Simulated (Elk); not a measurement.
# Which kernel shows the exciton? All-electron spectra of InP (F-43m)

Wanted: ε₂ and ε(0) of InP (F-43m) at five levels, with cost.

Calculated with Elk 11.2.3 (patched build); PBE with a scissors shift, linear response and BSE, all-electron APW+lo.

## 1. Starting point

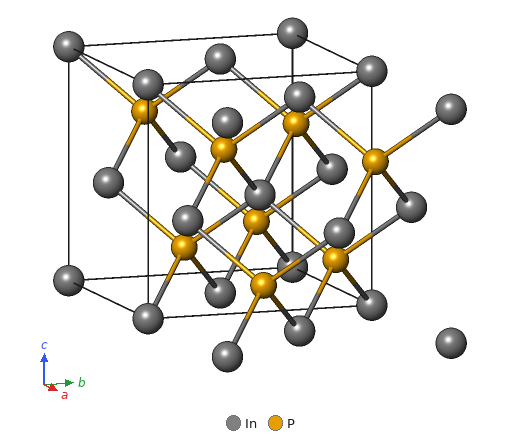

The starting structure, seen slightly off an axis (indium grey, phosphorus orange). 2×1×1 cells are drawn. This picture shows the conventional cell, with its axes. Bonds to atoms that aren't drawn are left out. Some periodic images of atoms are drawn too.

As a file:

```cif
data_structure
_symmetry_space_group_name_H-M 'P 1'
_symmetry_Int_Tables_number 1
_cell_length_a 4.1498
_cell_length_b 4.1498
_cell_length_c 4.1498
_cell_angle_alpha 60.000
_cell_angle_beta 60.000
_cell_angle_gamma 60.000
_cell_volume 50.53
loop_
_atom_site_label
_atom_site_type_symbol
_atom_site_fract_x
_atom_site_fract_y
_atom_site_fract_z
_atom_site_occupancy
In1 In 0.00000 0.00000 0.00000 1
P2 P 0.25000 0.25000 0.25000 1
```

The cell and positions come from the Crystallography Open Database and are kept as given unless a step says otherwise.

## 2. Ground state

The input, elk.in:

```
tasks
  0

xctype
  20

rgkmax
  8.5

gmaxvr
  18.0

lmaxapw
  10

lmaxo
  8

nxlo
  2

lorbcnd
  .true.

autolinengy
  .true.

tshift
  .false.

ngridk
  6 6 6

swidth
  0.0005

maxscl
  80

sppath
  './'

avec
  -0.0000000000 5.5451178538 5.5451178538
  5.5451178538 -0.0000000000 5.5451178538
  5.5451178538 5.5451178538 -0.0000000000

atoms
  2
  'In.in'
  1
  0.0000000000 0.0000000000 0.0000000000
  'P.in'
  1
  0.2500000000 0.2500000000 0.2500000000
```

On the command line:

```
$ OMP_NUM_THREADS=8 elk > log
```

Numbers of over 12 decimals in the logs are rounded to 6 here.

What it wrote:

```text
┌─────────────────────────┐
│ Elk code version 11.2.3 │
└─────────────────────────┘

All units are atomic (Hartree, Bohr, etc.)

┌─────────────────────────────────────────────────┐
│ Ground-state run starting from atomic densities │
└─────────────────────────────────────────────────┘

Lattice vectors :
  -0.000000000       5.545117854       5.545117854
   5.545117854      -0.000000000       5.545117854
   5.545117854       5.545117854      -0.000000000

Reciprocal lattice vectors :
 -0.5665511061      0.5665511061      0.5665511061
  0.5665511061     -0.5665511061      0.5665511061
  0.5665511061      0.5665511061     -0.5665511061

Unit cell volume      :    341.0062496
Brillouin zone volume :   0.7274066493

Muffin-tin inner radius fraction :   0.1000000000E-01

Nuclei treated as point charges

Species : 1 (In)
 parameters loaded from : In.in
 name : indium
 nuclear charge    :   -49.00000000
 electronic charge :    49.00000000
 atomic mass :    209300.4102
 muffin-tin radius :    2.574115336
 number of radial points in muffin-tin :   1193
 inner part over the whole radius :   0.9971819729E-02
 number on inner part of muffin-tin    :    850
 approximate nuclear radius :   0.8768807633E-04
 number of mesh points to nuclear radius :    427
 atomic positions (lattice), magnetic fields (Cartesian) :
  1 :   0.00000000  0.00000000  0.00000000    0.00000000  0.00000000  0.00000000

Species : 2 (P)
 parameters loaded from : P.in
 name : phosphorus
 nuclear charge    :   -15.00000000
 electronic charge :    15.00000000
 atomic mass :    56461.71230
 muffin-tin radius :    2.178097592
 number of radial points in muffin-tin :    793
 inner part over the whole radius :   0.9826438180E-02
 number on inner part of muffin-tin    :    553
 approximate nuclear radius :   0.6081821256E-04
 number of mesh points to nuclear radius :    249
 atomic positions (lattice), magnetic fields (Cartesian) :
  1 :   0.25000000  0.25000000  0.25000000    0.00000000  0.00000000  0.00000000

Total number of atoms per unit cell :    2
Total muffin-tin volume :    114.7284523
 ratio of muffin-tin to unit cell volume :   0.3364409082

Spin treatment :
 spin-unpolarised

Number of Bravais lattice symmetries :   48
Number of crystal symmetries         :   24
Crystal has no inversion symmetry
Complex Hermitian eigensolver will be used

k-point grid :      6     6     6
k-point offset :    0.000000000       0.000000000       0.000000000
k-point set is reduced with full crystal symmetry group
Total number of k-points :       22

Muffin-tin radius times maximum |G+k| :    8.500000000
 using average radius
Maximum |G+k| for APW functions       :    3.577280786
Maximum (1/2)|G+k|²                   :    6.398468911
Maximum |G| for potential and density :    18.00000000
Constant for pseudocharge density :   12
 order of it for each species :   19  19
[...]
core electron kinetic       :      6305.4316644965
 Coulomb                     :     -12565.928867710
 Coulomb potential           :     -10021.122133664
 nuclear-nuclear             :     -595.96089889727
 electron-nuclear            :     -13929.671596209
 Hartree                     :      1959.7036273971
 Madelung                    :     -7555.3678008776
 xc potential                :     -241.46710679952
 exchange                    :     -180.03952798028
 correlation                 :     -3.221230
 electron entropic           :    -0.10208029436474E-11
 total energy                :     -6225.7866846425

Difference between fixed linearisation and Fermi energies (dlefe) :  -0.1756233287

Density of states at Fermi energy :   0.1998766250E-06
 (states/Hartree/unit cell)

Estimated indirect band gap :   0.4839751738E-01
 from k-point 1 to k-point 1
Estimated direct band gap   :   0.4839751738E-01
 at k-point 1

Charges :
 core                        :    40.00000000
 valence                     :    24.00000000
 interstitial                :    3.216306870
 muffin-tins (core leakage)
  species : 1 (In)
   atom 1                    :    47.22051817     (  0.1560731238E-03)
  species : 2 (P)
   atom 1                    :    13.56317496     (  0.3493853812E-03)
 total in muffin-tins        :    60.78369313
 total calculated charge     :    63.99963035
 total charge                :    64.00000000
 error                       :   0.3696484214E-03

[... loops left out ...]

┌──────────────────┐
│ Loop number : 16 │
└──────────────────┘

Energies :
 Fermi                       :     0.175509
 sum of occupied eigenvalues :     -3733.4448449005
 electron kinetic            :      6524.2058605041
 core electron kinetic       :      6304.8969528722
 Coulomb                     :     -12566.317475032
 Coulomb potential           :     -10018.811293678
 nuclear-nuclear             :     -595.96089889727
 electron-nuclear            :     -13932.554419868
 Hartree                     :      1962.1978437328
 Madelung                    :     -7556.9118281933
 xc potential                :     -238.83941172688
 exchange                    :     -180.04132074081
 correlation                 :     -3.224699
 electron entropic           :    -0.10215238637162E-11
 total energy                :     -6225.3776346051

Difference between fixed linearisation and Fermi energies (dlefe) :  -0.1759601725

Density of states at Fermi energy :   0.1998776928E-06
 (states/Hartree/unit cell)

Estimated indirect band gap :   0.2528981386E-01
 from k-point 1 to k-point 1
Estimated direct band gap   :   0.2528981386E-01
 at k-point 1

Charges :
 core                        :    40.00000000
 valence                     :    24.00000000
 interstitial                :    3.286114091
 muffin-tins (core leakage)
  species : 1 (In)
   atom 1                    :    47.41259199     (  0.1505260277E-03)
  species : 2 (P)
   atom 1                    :    13.30129391     (  0.3552497362E-03)
 total in muffin-tins        :    60.71388591
 total calculated charge     :    63.99961277
 total charge                :    64.00000000
 error                       :   0.3872284717E-03

┌──────────────────────────────┐
│ Self-consistent loop stopped │
└──────────────────────────────┘

Warning : core states of species 1 leak from the muffin-tin :   0.1505260277E-03

Warning : core states of species 2 leak from the muffin-tin :   0.3552497362E-03

Wrote STATE.OUT
```

Wall time 12 s (8 threads of Arm Neoverse V2, shared host); peak memory 0.23 GiB; 57 s of CPU time.

Gap 0.69 eV, least direct gap 0.69 eV on this mesh.

## 3. TB09 potential

The TB09 potential is fitted to give wider gaps than a GGA at the cost of a density functional; the difference of the two least direct gaps sets the scissors shift.

Edit elk.in of step 2 so:

```diff
@@ -4,3 +4,3 @@
 xctype
-  20
+  100 208 12
 
@@ -18,9 +18,3 @@
 
-nxlo
-  2
-
 lorbcnd
-  .true.
-
-autolinengy
   .true.
@@ -37,3 +31,12 @@
 maxscl
-  80
+  35
+
+mixtype
+  3
+
+epspot
+  1.e-5
+
+epsengy
+  1.0
```

On the command line:

```
$ OMP_NUM_THREADS=8 elk > log
```

What it wrote:

```text
┌─────────────────────────┐
│ Elk code version 11.2.3 │
└─────────────────────────┘

All units are atomic (Hartree, Bohr, etc.)

┌─────────────────────────────────────────────────┐
│ Ground-state run starting from atomic densities │
└─────────────────────────────────────────────────┘

Lattice vectors :
  -0.000000000       5.545117854       5.545117854
   5.545117854      -0.000000000       5.545117854
   5.545117854       5.545117854      -0.000000000

Reciprocal lattice vectors :
 -0.5665511061      0.5665511061      0.5665511061
[...]
species : 2 (P)
   atom 1                    :    13.35293863     (  0.3205469976E-03)
 total in muffin-tins        :    60.71197683
 total calculated charge     :    63.99969746
 total charge                :    64.00000000
 error                       :   0.3025430298E-03

Tran-Blaha '09 constant c :    1.220386684

┌──────────────────────────────┐
│ Self-consistent loop stopped │
└──────────────────────────────┘

Warning : core states of species 1 leak from the muffin-tin :   0.1419344825E-03

Warning : core states of species 2 leak from the muffin-tin :   0.3205469976E-03

Wrote STATE.OUT
[key lines of the parts left out:]
total energy                :     -6041.8710028225
```

Run time: 39 s. Hardware: 8 threads; peak memory 0.3 GiB.

Gap 1.69 eV, least direct gap 1.69 eV on this mesh. The potential's own target was not met, but the gap had settled. The shift taken is 0.997 eV.

## 4. Shifted mesh for spectra

Spectra converge faster on a mesh shifted off the symmetry points, so the states are solved again there.

Edit elk.in of step 3 so:

```diff
@@ -4,3 +4,3 @@
 xctype
-  100 208 12
+  20
 
@@ -18,3 +18,9 @@
 
+nxlo
+  2
+
 lorbcnd
+  .true.
+
+autolinengy
   .true.
@@ -25,3 +31,3 @@
 ngridk
-  6 6 6
+  4 4 4
 
@@ -31,12 +37,9 @@
 maxscl
-  35
+  80
 
-mixtype
-  3
+vkloff
+  0.05 0.15 0.25
 
-epspot
-  1.e-5
-
-epsengy
-  1.0
+nempty
+  10
```

On the command line:

```
$ OMP_NUM_THREADS=8 elk > log
```

What it wrote:

```text
┌─────────────────────────┐
│ Elk code version 11.2.3 │
└─────────────────────────┘

All units are atomic (Hartree, Bohr, etc.)

┌─────────────────────────────────────────────────┐
│ Ground-state run starting from atomic densities │
└─────────────────────────────────────────────────┘

Lattice vectors :
  -0.000000000       5.545117854       5.545117854
   5.545117854      -0.000000000       5.545117854
   5.545117854       5.545117854      -0.000000000

Reciprocal lattice vectors :
 -0.5665511061      0.5665511061      0.5665511061
[...]
species : 1 (In)
   atom 1                    :    47.41203696     (  0.1505186915E-03)
  species : 2 (P)
   atom 1                    :    13.30496495     (  0.3554737298E-03)
 total in muffin-tins        :    60.71700191
 total calculated charge     :    63.99960745
 total charge                :    64.00000000
 error                       :   0.3925538263E-03

┌──────────────────────────────┐
│ Self-consistent loop stopped │
└──────────────────────────────┘

Warning : core states of species 1 leak from the muffin-tin :   0.1505186915E-03

Warning : core states of species 2 leak from the muffin-tin :   0.3554737298E-03

Wrote STATE.OUT
[key lines of the parts left out:]
total energy                :     -6225.3759466838
```

Elapsed: 23 s, on 8 threads; peak memory 0.29 GiB; 2.5 min of CPU time.

Gap 1.17 eV, least direct gap 1.17 eV on this mesh.

## 5. Independent particles

The simplest spectrum: a sum over transitions, no local fields.

Edit elk.in of step 4 so:

```diff
@@ -1,3 +1,4 @@
 tasks
-  0
+  120
+  121
 
@@ -33,8 +34,2 @@
 
-swidth
-  0.0005
-
-maxscl
-  80
-
 vkloff
@@ -44,2 +39,20 @@
   10
+
+swidth
+  0.00551
+
+scissor
+  0.03665
+
+gmaxrf
+  2.5
+
+wplot
+  213 100 0
+  0.0 0.3927
+
+optcomp
+  1 1
+  2 2
+  3 3
```

On the command line:

```
$ OMP_NUM_THREADS=8 elk > log
```

What it wrote:

```text
┌─────────────────────────────────┐
│ Elk code version 11.2.3 started │
└─────────────────────────────────┘

Info(readinput): the functional depends on the density's gradient
 muffin-tin radial points multiplied by    2.00000
 (not where nrmtscf is given)

┌────────────────────┐
│ Current task : 120 │
└────────────────────┘
Info(checkmt): changed muffin-tin radius of species 1 (In) from   2.6000 to   2.5741
Info(checkmt): changed muffin-tin radius of species 2 (P) from   2.2000 to   2.1781

Info(genpmat): 1 of 64 k-points
Info(genpmat): 2 of 64 k-points
[... further progress lines ...]

Info(writepmat):
 momentum matrix elements written to file PMAT.OUT

┌────────────────────┐
│ Current task : 121 │
└────────────────────┘
Info(dielectric): 1 of 64 k-points
Info(dielectric): 2 of 64 k-points
[... further progress lines ...]

Info(dielectric):
 dielectric tensor written to EPSILON_ij.OUT
 optical conductivity written to SIGMA_ij.OUT
 for components
  i = 1, j = 1
  i = 2, j = 2
  i = 3, j = 3

┌──────────────────┐
│ Elk code stopped │
└──────────────────┘
```

It took 1.5 s on 8 threads; peak memory 0.16 GiB.

ε(0) = 11.80, tallest peak 35.4 at 5.27 eV.

## 6. RPA with local fields

Local fields come in through the Hartree kernel.

Edit elk.in of step 5 so:

```diff
@@ -1,4 +1,3 @@
 tasks
-  120
-  121
+  320
 
@@ -47,3 +46,3 @@
 gmaxrf
-  2.5
+  1.5
 
@@ -57,2 +56,5 @@
   3 3
+
+fxctype
+  1
```

On the command line:

```
$ OMP_NUM_THREADS=8 elk > log
```

What it wrote:

```text
┌─────────────────────────────────┐
│ Elk code version 11.2.3 started │
└─────────────────────────────────┘

Info(readinput): the functional depends on the density's gradient
 muffin-tin radial points multiplied by    2.00000
 (not where nrmtscf is given)

┌────────────────────┐
│ Current task : 320 │
└────────────────────┘
Info(checkmt): changed muffin-tin radius of species 1 (In) from   2.6000 to   2.5741
Info(checkmt): changed muffin-tin radius of species 2 (P) from   2.2000 to   2.1781
Info(tddftlr): 1 of 64 k-points
Info(tddftlr): 2 of 64 k-points
[... further progress lines ...]

Info(tddftlr):
 Dielectric tensor written to EPSILON_TDDFT_ij.OUT
 Inverse written to EPSINV_TDDFT_ij.OUT
 Macroscopic part written to EPSM_TDDFT_ij.OUT
 for components
  i = 1, j = 1
  i = 2, j = 2
  i = 3, j = 3

 Faraday angle parameters Δδ and Δβ written to FARADAY.OUT
 MOKE Kerr angle written to KERR_TDDFT.OUT
 Magnetic linear dichroism (MLD) spectrum written to MLD.OUT

 Note that the q-vector is zero and therefore the head of the
 tensor is a 3 × 3 matrix and the wings are 3 × ngrf matrices

┌──────────────────┐
│ Elk code stopped │
└──────────────────┘
```

Wall time 3.2 s (8 threads); peak memory 0.17 GiB.

ε(0) = 11.20, tallest peak 30.1 at 5.32 eV.

## 7. Bootstrap kernel

The bootstrap kernel is long-ranged and tied to the screening, and can bind an exciton.

Edit elk.in of step 6 so:

```diff
@@ -58,3 +58,3 @@
 fxctype
-  1
+  210
```

On the command line:

```
$ OMP_NUM_THREADS=8 elk > log
```

What it wrote:

```text
┌─────────────────────────────────┐
│ Elk code version 11.2.3 started │
└─────────────────────────────────┘

Info(readinput): the functional depends on the density's gradient
 muffin-tin radial points multiplied by    2.00000
 (not where nrmtscf is given)

┌────────────────────┐
│ Current task : 320 │
└────────────────────┘
Info(checkmt): changed muffin-tin radius of species 1 (In) from   2.6000 to   2.5741
Info(checkmt): changed muffin-tin radius of species 2 (P) from   2.2000 to   2.1781
Info(tddftlr): 1 of 64 k-points
Info(tddftlr): 4 of 64 k-points
[...]
Info(tddftlr): done 10 bootstrap iterations
 head of matrix v⁻¹⸍² f_xc v⁻¹⸍² :   0.7707321467E-01
  multiplied by -4π gives α :  -0.9685305800

Info(tddftlr):
 Dielectric tensor written to EPSILON_TDDFT_ij.OUT
 Inverse written to EPSINV_TDDFT_ij.OUT
 Macroscopic part written to EPSM_TDDFT_ij.OUT
 for components
  i = 1, j = 1
  i = 2, j = 2
  i = 3, j = 3

 Faraday angle parameters Δδ and Δβ written to FARADAY.OUT
 MOKE Kerr angle written to KERR_TDDFT.OUT
 Magnetic linear dichroism (MLD) spectrum written to MLD.OUT

 Note that the q-vector is zero and therefore the head of the
 tensor is a 3 × 3 matrix and the wings are 3 × ngrf matrices

┌──────────────────┐
│ Elk code stopped │
└──────────────────┘
```

The job ended after 3.7 s (8 threads; peak memory 0.17 GiB).

ε(0) = 12.02, tallest peak 30.0 at 5.27 eV.

## 8. Adiabatic LDA kernel

A local kernel lacks the 1/q² term that binds excitons in a solid.

Edit elk.in of step 7 so:

```diff
@@ -58,3 +58,3 @@
 fxctype
-  210
+  3
```

On the command line:

```
$ OMP_NUM_THREADS=8 elk > log
```

What it wrote:

```text
┌─────────────────────────────────┐
│ Elk code version 11.2.3 started │
└─────────────────────────────────┘

Info(readinput): the functional depends on the density's gradient
 muffin-tin radial points multiplied by    2.00000
 (not where nrmtscf is given)

┌────────────────────┐
│ Current task : 320 │
└────────────────────┘
Info(checkmt): changed muffin-tin radius of species 1 (In) from   2.6000 to   2.5741
Info(checkmt): changed muffin-tin radius of species 2 (P) from   2.2000 to   2.1781
Info(tddftlr): 1 of 64 k-points
Info(tddftlr): 3 of 64 k-points
[... further progress lines ...]

Info(tddftlr):
 Dielectric tensor written to EPSILON_TDDFT_ij.OUT
 Inverse written to EPSINV_TDDFT_ij.OUT
 Macroscopic part written to EPSM_TDDFT_ij.OUT
 for components
  i = 1, j = 1
  i = 2, j = 2
  i = 3, j = 3

 Faraday angle parameters Δδ and Δβ written to FARADAY.OUT
 MOKE Kerr angle written to KERR_TDDFT.OUT
 Magnetic linear dichroism (MLD) spectrum written to MLD.OUT

 Note that the q-vector is zero and therefore the head of the
 tensor is a 3 × 3 matrix and the wings are 3 × ngrf matrices

┌──────────────────┐
│ Elk code stopped │
└──────────────────┘
```

Elapsed: 4.9 s, on 8 threads; peak memory 0.17 GiB; 21 s of CPU time.

ε(0) = 11.35, tallest peak 31.4 at 5.32 eV.

## 9. Inverse dielectric matrix

The static inverse dielectric matrix screens the electron-hole attraction in the next steps.

Edit elk.in of step 8 so:

```diff
@@ -1,3 +1,3 @@
 tasks
-  320
+  180
 
@@ -46,3 +46,3 @@
 gmaxrf
-  1.5
+  2.5
 
@@ -56,5 +56,2 @@
   3 3
-
-fxctype
-  3
```

On the command line:

```
$ OMP_NUM_THREADS=8 elk > log
```

What it wrote:

```text
┌─────────────────────────────────┐
│ Elk code version 11.2.3 started │
└─────────────────────────────────┘

Info(readinput): the functional depends on the density's gradient
 muffin-tin radial points multiplied by    2.00000
 (not where nrmtscf is given)

┌────────────────────┐
│ Current task : 180 │
└────────────────────┘
Info(checkmt): changed muffin-tin radius of species 1 (In) from   2.6000 to   2.5741
Info(checkmt): changed muffin-tin radius of species 2 (P) from   2.2000 to   2.1781

Info(epsinv): 1 of 10 q-points
Info(epsinv): 2 of 10 q-points
[... further progress lines ...]

Info(writeepsinv):
 inverse RPA dielectric function, ϵ⁻¹(G,G',q,w), written to EPSINV.OUT

┌──────────────────┐
│ Elk code stopped │
└──────────────────┘
```

It took 42 s on 8 threads; peak memory 0.18 GiB.

(Continued in part 2 of 2.)

[Paths, hosts, dates, memory and timing lines, banners, echoed tables and standing remarks are left out of the program output.]

[Logs are printed without paths, hosts, clocks, repeated set-up lines and the standing remarks that a program may print on its own settings, such as how far it seeks lower states.]

[Runs of the session that timed out or met a known fault of the program may be left out.]

[Hosts, paths, dates, database ids (printed as entryN), source tags and the programs' standing remarks are cut or masked in the printed files.]
